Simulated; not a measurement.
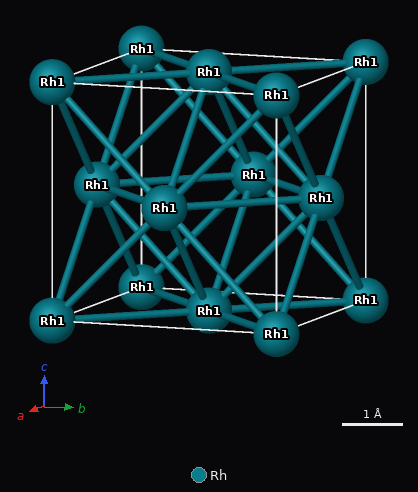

Figure 1. The input geometry of the first run (ball-and-stick view of the cell 4 times as large as that of the calculation, set on its symmetry axes, seen slightly off an axis; atoms are numbered from 1 in the order of the input).

**Rh: a changed input and its effect**

System: Rh (Fm-3m, 1 atom in the cell).
Method of the first run: DFT PBE, scalar-relativistic, plane waves, PAW, PAW set soft_1, spin-polarised.

The structure derives from an entry of the Crystallography Open Database. Text and figures count atoms from 1; the logs count them from 0 in places.

## Input, the first run
```yaml
crystal:
  lattice:
    - [0.0, 2.0236769288, 2.0236769288]
    - [2.0236769288, 0.0, 2.0236769288]
    - [2.0236769288, 2.0236769288, 0.0]
  atoms:
    - { symbol: Rh, position: [0.0, 0.0, 0.0], spin: 0.75 }
basis:
  ecutwfc: 420
kpoints:
  mp_grid: { grid: [22, 22, 22] }
hamiltonian:
  xc: pbe
  pseudopotentials: { kind: paw, paw: { folder: soft_1 } }
scf:
  occupations: { method: gaussian, width: 0.15 }
  lower_state_search: "off"
output:
  forces: true
  stress: true
  eigenvalues: true
  populations: true
magnetization:
  spin_polarized: true
  initial_magnetization: 0.75
  spin_locking: { lock_magnetization: hard }
```

Launched with:
```bash
dft run input.yaml --threads 1 --pin off --max-ram 2048MiB --backend cpu --events-out ev --progress --plain --runs-dir out
```

Hardware: 1 thread of Arm Neoverse N1, 98 GiB of memory available, shared host.

## Output, shortened to warnings, some set-up lines, iterations and results (the first run)
```
Warning: output.stress: scf.convergence.dr2_threshold = 1e-7 eV (the SCF's general default) is looser than the 1e-10 eV advised for a printed stress (1e-10 eV for each atom of the cell: 1). What an SCF threshold leaves in a stress goes as its square root, and in the free energy as the threshold itself, and one threshold admits the most on a small cell: of the crystals measured, under no hybrid …
Basis set: ecut = 420 eV, 331 PW (Γ), exchange–correlation on 40×40×40 points (8 copies of the dense FFT grid, shifted against one another)
Symmetry: 48 space group operations
k-points: 328 of 10648
Initial density: superposition of atomic densities (chi_scale 0.1, normalization cell)
[...]
SCF iter   1: F=—  HF=-6403.090021 eV  |F-HF|=—  |Δ(HF+E_count)|=         —  Δρ=5.14e-2 (↑5.14e-2 ↓4.83e-2)  dr2=1.68e0  dr2_m=1.45e-2  M=0.750 μB ∫|m|=0.751 μB  β_m=0.30  …
SCF iter   2: F=—  HF=-6402.783314 eV  |F-HF|=—  |Δ(HF+E_count)|=   3.07e-1  Δρ=2.99e-2 (↑2.87e-2 ↓2.99e-2)  dr2=5.72e-1  dr2_m=6.90e-3  M=0.750 μB ∫|m|=0.752 μB  β_m=0.49  …
SCF iter   3: F=—  HF=-6402.640740 eV  |F-HF|=—  |Δ(HF+E_count)|=   1.43e-1  Δρ=6.81e-3 (↑4.36e-3 ↓6.81e-3)  dr2=7.00e-3  dr2_m=6.79e-4  M=0.750 μB ∫|m|=0.761 μB  β_m=0.71  …
SCF iter   4: F=—  HF=-6402.644339 eV  |F-HF|=—  |Δ(HF+E_count)|=   3.60e-3  Δρ=8.11e-4 (↑3.85e-4 ↓8.11e-4)  dr2=6.49e-5  dr2_m=4.61e-5  M=0.750 μB ∫|m|=0.768 μB  β_m=0.86  …
SCF iter   5: F=—  HF=-6402.644421 eV  |F-HF|=—  |Δ(HF+E_count)|=   8.20e-5  Δρ=3.18e-4 (↑3.18e-4 ↓1.55e-4)  dr2=8.49e-6  dr2_m=7.19e-6  M=0.750 μB ∫|m|=0.770 μB  β_m=0.93  …
SCF iter   6: F=—  HF=-6402.644429 eV  |F-HF|=—  |Δ(HF+E_count)|=   8.27e-6  Δρ=8.32e-5 (↑3.27e-5 ↓8.32e-5)  dr2=9.14e-7  dr2_m=3.35e-7  M=0.750 μB ∫|m|=0.771 μB  β_m=0.96  …
SCF iter   7: F=-6402.644430 eV  HF=-6402.644430 eV  |F-HF|=1.04e-8  |Δ(HF+E_count)|=   2.07e-7  Δρ=9.07e-6 (↑8.94e-6 ↓9.07e-6)  dr2=8.01e-10  dr2_m=1.15e-8  M=0.750 μB …
SCF iter   8: F=-6402.644430 eV  HF=-6402.644430 eV  |F-HF|=2.05e-10  |Δ(HF+E_count)|=   1.60e-8  Δρ=1.52e-6 (↑1.52e-6 ↓1.21e-6)  dr2=8.85e-11  dr2_m=2.56e-10  M=0.750 μB …
SCF 1 converged in 8 iterations: F = -6402.644430 eV  dr2 = 8.85e-11
SCF converged after 8 iterations
Stability checked in part: among states of this total moment the steps that led to this state did not find it unstable. No probe was made; neither looks for a lower state of another moment (fixed_total_moment; see scf.lower_state_search)
Magnetization: 0.7500 μB (8.8750 up, 8.1250 down)
Absolute magnetization: 0.7713 μB (∫|ρ↑−ρ↓|, with the PAW one-centre terms)
Spin contamination: 0.0028 ħ² per cell (⟨S²⟩ above its minimum at these occupations)
Per-site moments (μB) at R_I (Å): [(0.7536829250411441, 1.180538435410328)]
Free energy (F): -6402.644430 eV
Harris-Foulkes:  -6402.644430 eV  (|F-HF|=2.05e-10)
Internal energy: -6402.619527 eV  (E = F + TS)
E sigma→0 (E₀):  -6402.631978 eV
Entropy (-TS):   -0.024903 eV (-24.903 meV/atom)
Fermi energy:    17.493036 (↑ 17.599801, ↓ 17.386272) eV
--- Per-component energies (eV) ---
  E_band       = -156.724826
  E_kinetic    = 531.630513
  E_local      = -1698.097616  (includes V_loc(G=0)·N_el)
  E_nonlocal   = 298.923660
  E_hartree    = 624.396053
  E_xc         = -199.474042
  E_vxc        = -250.064458  (∫ρ·V_xc dr)
  E_paw        = -3602.915833  (= ΣΔE_a)
  E_vpaw       = -287.908690  (= ΣTr[D̂ρ^β])
  E_aug_tail   = 0.000035  (compensation charges beyond the density's cutoff)
  E_ewald      = -2357.082297
  E_smearing   = -0.024903  (= −TS)
  E_closure    = -0.000000  (closes the sum)
  Σ components = -6402.644430   (vs F -6402.644430, Δ=0.00e0)
--- Forces (eV/Å), atoms counted from 1 ---
  atom   1  Rh    -0.00000000     0.00000000     0.00000000
  max |Σ_I F_I| component: 4.52e-32 eV/Å
--- Stress (GPa, compression-positive) ---
      -24.735777       0.000000       0.000000
       -0.000000     -24.735777      -0.000000
        0.000000       0.000000     -24.735777
  P = ⅓ Tr σ = -24.7358 GPa (-247.358 kbar)
--- Löwdin populations: 1 site ---
  site symbol       q [e]    m [muB]
     0     Rh     16.9002     0.7587
  spilling = 0.005870 (of n_electrons = 17.000000)
```

For the second run the input was changed thus:
```diff
-    - { symbol: Rh, position: [0.0, 0.0, 0.0], spin: 0.75 }
+    - { symbol: Rh, position: [0.0, 0.0, 0.0], spin: 0.875 }
-  initial_magnetization: 0.75
+  initial_magnetization: 0.875
```

Predict how the results change.

The total moment is fixed by the input in the first run and the second run, so the state need not be the lowest. With the same functional and potentials, the second run lies 14.2 meV per atom higher. The net moment of the cell goes from 0.75 to 0.88 μB. The pressure goes from −24.74 to −23.85 GPa. The number of SCF iterations is the same.

## Output, shortened to warnings, some set-up lines, iterations and results (the second run)
```
Warning: output.stress: scf.convergence.dr2_threshold = 1e-7 eV (the SCF's general default) is looser than the 1e-10 eV advised for a printed stress (1e-10 eV for each atom of the cell: 1). What an SCF threshold leaves in a stress goes as its square root, and in the free energy as the threshold itself, and one threshold admits the most on a small cell: of the crystals measured, under no hybrid …
Basis set: ecut = 420 eV, 331 PW (Γ), exchange–correlation on 40×40×40 points (8 copies of the dense FFT grid, shifted against one another)
Symmetry: 48 space group operations
k-points: 328 of 10648
Initial density: superposition of atomic densities (chi_scale 0.1, normalization cell)
[...]
SCF iter   1: F=—  HF=-6403.063742 eV  |F-HF|=—  |Δ(HF+E_count)|=         —  Δρ=5.15e-2 (↑5.15e-2 ↓4.78e-2)  dr2=1.65e0  dr2_m=1.98e-2  M=0.875 μB ∫|m|=0.876 μB  β_m=0.30  …
SCF iter   2: F=—  HF=-6402.764549 eV  |F-HF|=—  |Δ(HF+E_count)|=   2.99e-1  Δρ=3.00e-2 (↑2.85e-2 ↓3.00e-2)  dr2=5.64e-1  dr2_m=9.40e-3  M=0.875 μB ∫|m|=0.878 μB  β_m=0.49  …
SCF iter   3: F=—  HF=-6402.626163 eV  |F-HF|=—  |Δ(HF+E_count)|=   1.38e-1  Δρ=7.01e-3 (↑4.15e-3 ↓7.01e-3)  dr2=6.84e-3  dr2_m=8.92e-4  M=0.875 μB ∫|m|=0.888 μB  β_m=0.72  …
SCF iter   4: F=—  HF=-6402.630103 eV  |F-HF|=—  |Δ(HF+E_count)|=   3.94e-3  Δρ=9.14e-4 (↑4.28e-4 ↓9.14e-4)  dr2=8.09e-5  dr2_m=5.92e-5  M=0.875 μB ∫|m|=0.895 μB  β_m=0.86  …
SCF iter   5: F=—  HF=-6402.630203 eV  |F-HF|=—  |Δ(HF+E_count)|=   1.00e-4  Δρ=3.44e-4 (↑3.44e-4 ↓1.73e-4)  dr2=8.83e-6  dr2_m=8.90e-6  M=0.875 μB ∫|m|=0.898 μB  β_m=0.93  …
SCF iter   6: F=—  HF=-6402.630214 eV  |F-HF|=—  |Δ(HF+E_count)|=   1.07e-5  Δρ=8.57e-5 (↑3.29e-5 ↓8.57e-5)  dr2=1.05e-6  dr2_m=3.32e-7  M=0.875 μB ∫|m|=0.899 μB  β_m=0.96  …
SCF iter   7: F=-6402.630214 eV  HF=-6402.630214 eV  |F-HF|=8.04e-9  |Δ(HF+E_count)|=   1.57e-7  Δρ=8.61e-6 (↑8.61e-6 ↓7.36e-6)  dr2=9.21e-10  dr2_m=9.00e-9  M=0.875 μB …
SCF iter   8: F=-6402.630214 eV  HF=-6402.630214 eV  |F-HF|=4.91e-11  |Δ(HF+E_count)|=   1.21e-8  Δρ=1.51e-6 (↑1.51e-6 ↓8.45e-7)  dr2=1.84e-10  dr2_m=1.79e-10  M=0.875 μB …
SCF 1 converged in 8 iterations: F = -6402.630214 eV  dr2 = 1.84e-10
SCF converged after 8 iterations
Stability checked in part: among states of this total moment the steps that led to this state did not find it unstable. No probe was made; neither looks for a lower state of another moment (fixed_total_moment; see scf.lower_state_search)
Magnetization: 0.8750 μB (8.9375 up, 8.0625 down)
Absolute magnetization: 0.8990 μB (∫|ρ↑−ρ↓|, with the PAW one-centre terms)
Spin contamination: 0.0037 ħ² per cell (⟨S²⟩ above its minimum at these occupations)
Per-site moments (μB) at R_I (Å): [(0.8786148919423206, 1.180538435410328)]
Free energy (F): -6402.630214 eV
Harris-Foulkes:  -6402.630214 eV  (|F-HF|=4.91e-11)
Internal energy: -6402.605821 eV  (E = F + TS)
E sigma→0 (E₀):  -6402.618018 eV
Entropy (-TS):   -0.024393 eV (-24.393 meV/atom)
Fermi energy:    17.486973 (↑ 17.607991, ↓ 17.365955) eV
--- Per-component energies (eV) ---
  E_band       = -156.578537
  E_kinetic    = 531.711951
  E_local      = -1698.337378  (includes V_loc(G=0)·N_el)
  E_nonlocal   = 299.013808
  E_hartree    = 624.555998
  E_xc         = -199.491607
  E_vxc        = -250.087043  (∫ρ·V_xc dr)
  E_paw        = -3602.976330  (= ΣΔE_a)
  E_vpaw       = -287.991280  (= ΣTr[D̂ρ^β])
  E_aug_tail   = 0.000035  (compensation charges beyond the density's cutoff)
  E_ewald      = -2357.082297
  E_smearing   = -0.024393  (= −TS)
  E_closure    = 0.000000  (closes the sum)
  Σ components = -6402.630214   (vs F -6402.630214, Δ=0.00e0)
--- Forces (eV/Å), atoms counted from 1 ---
  atom   1  Rh    -0.00000000     0.00000000    -0.00000000
  max |Σ_I F_I| component: 1.44e-32 eV/Å
--- Stress (GPa, compression-positive) ---
      -23.851002       0.000000       0.000000
        0.000000     -23.851002      -0.000000
       -0.000000       0.000000     -23.851002
  P = ⅓ Tr σ = -23.8510 GPa (-238.510 kbar)
--- Löwdin populations: 1 site ---
  site symbol       q [e]    m [muB]
     0     Rh     16.9001     0.8850
  spilling = 0.005874 (of n_electrons = 17.000000)
```

## The two runs side by side

| quantity | the first run | the second run |
| --- | --- | --- |
| outcome | converged | converged |
| free energy per atom (eV) | −6402.6444 | −6402.6302 |
| energy per atom, smearing taken to zero (eV) | −6402.6320 | −6402.6180 |
| gap on the mesh (eV) | 0.00 | 0.00 |
| net moment of the cell (μB) | 0.75 | 0.88 |
| absolute moment of the cell (μB) | 0.77 | 0.90 |
| pressure (GPa) | −24.74 | −23.85 |
| largest force (eV/Å) | 0.000 | 0.000 |
| SCF iterations | 8 | 8 |
| irreducible k-points | 328 | 328 |
| plane waves at Γ | 331 | 331 |
| wall time (shared host) | 18 s | 18 s |

For both runs: Warnings: the SCF threshold is looser than advised for the printed stress. For the first run: The cell is under a tension of 25 GPa at this level, so it is not at its equilibrium volume. For the second run: The cell is under a tension of 24 GPa at this level, so it is not at its equilibrium volume.
